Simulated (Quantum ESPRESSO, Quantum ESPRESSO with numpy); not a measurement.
# MgS: Seebeck coefficient, 600 K against p-type doping, fitted and tested on a withheld row

System: MgS, 1 Mg and 1 S in the cell, space group F-43m. Cell as run: a = 3.994, b = 3.994, c = 3.994 Å, angles 60.0, 60.0, 60.0°, 2 atoms. From the study “Carriers in MgS”.

Method: DFT PBEsol, scalar-relativistic, plane waves, GBRV ultrasoft pseudopotentials (Quantum ESPRESSO 7.5). Settings shared by all rows: cutoff 45 Ry. Semilocal functionals usually give gaps that are too small, and light masses that are too light along with them. Without spin–orbit coupling the valence top is threefold; the coupling would split off one band and change the heavy-hole masses.

Mean of the diagonal.

Results; the value marked ? is withheld:

```csv
p-type doping (cm⁻³),"Seebeck coefficient, 600 K (μV/K)"
1.000e17,999.8
1.000e18,801.4
3.000e18,?
1.000e19,603.1
3.000e19,508.6
1.000e20,405.4
3.000e20,312.4
1.000e21,214.4
```

Fit the rows given and predict the Seebeck coefficient, 600 K at p-type doping = 3.000e18 cm⁻³.

**Law.** For a non-degenerate semiconductor the Seebeck coefficient moves by (k/e) ln 10 = 198 μV/K for each decade of carriers, a straight line in log10 n. Only rows with |S| over 200 μV/K (a picked bound, near the onset of degeneracy) and past any maximum of |S| are used. In symbols, S = c0 + c1 log10 n, with Seebeck coefficient, 600 K in μV/K.

**Fit.** Least squares on 7 rows: the means are 19.2791 for log10 n and 549.3 for the value; the sums about the means are Sxx = 11.8636 and Sxy = -2336.12. So c1 = Sxy/Sxx = -196.914 and c0 = 549.3 − c1 × 19.2791 = 4345.64.

```csv
p-type doping (cm⁻³),log10 n,computed,fit,computed − fit
1.000e17,17,999.8,998.10,1.70
1.000e18,18,801.4,801.19,0.21
1.000e19,19,603.1,604.27,-1.17
3.000e19,19.477,508.6,510.35,-1.75
1.000e20,20,405.4,407.36,-1.96
3.000e20,20.477,312.4,313.43,-1.03
1.000e21,21,214.4,210.45,3.95
```

The slope is -197 μV/K a decade, 99 % of the non-degenerate 198.

**Prediction.** At p-type doping = 3.000e18 cm⁻³, log10 n = 18.477, so the law predicts 707.26 μV/K. The computed value is 706.8 μV/K, 0.46 below the prediction (0.1 % of it). The row lies between fitted rows, so this is an interpolation. The miss is smaller than the rms residual of the fit, 2.00.

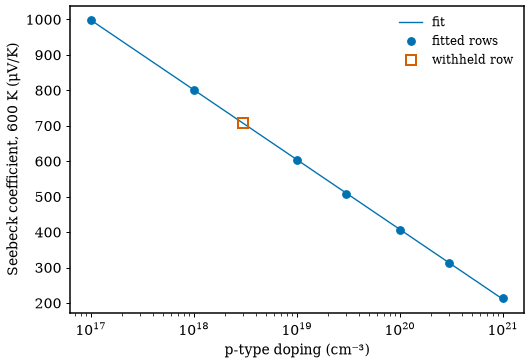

The rows, the fitted law and the withheld row.

Measured cost of this study's runs, whether or not they are used above (Quantum ESPRESSO's pw.x, PBEsol, MgS, 2 atoms, cutoff 45 Ry), all on 4 MPI ranks of Arm Neoverse V2, shared host:

| run | k-mesh | dense mesh | runs | wall time |
| --- | --- | --- | --- | --- |
| SCF | 6×6×6 | – | 2 | 2.5 to 3.2 s each |
| cell relaxation | 6×6×6 | – | 1 | 10 s |
| states at fixed density | 20×20×20 | 20×20×20 | 1 | 18 s |
| bands at fixed density | – | – | 2 | 4.6 to 15 s each |

Each time is that of one step. Some steps read the files of earlier runs, which need not all be listed here.

[Launcher and loader lines and one remark on files are left out of these logs.]

[Logs are printed without paths, hosts, clocks, repeated set-up lines and the standing remarks that a program may print on its own settings, such as how far it seeks lower states.]

[Hosts, paths, dates, database ids (printed as entryN), source tags and the programs' standing remarks are cut or masked in the printed files.]
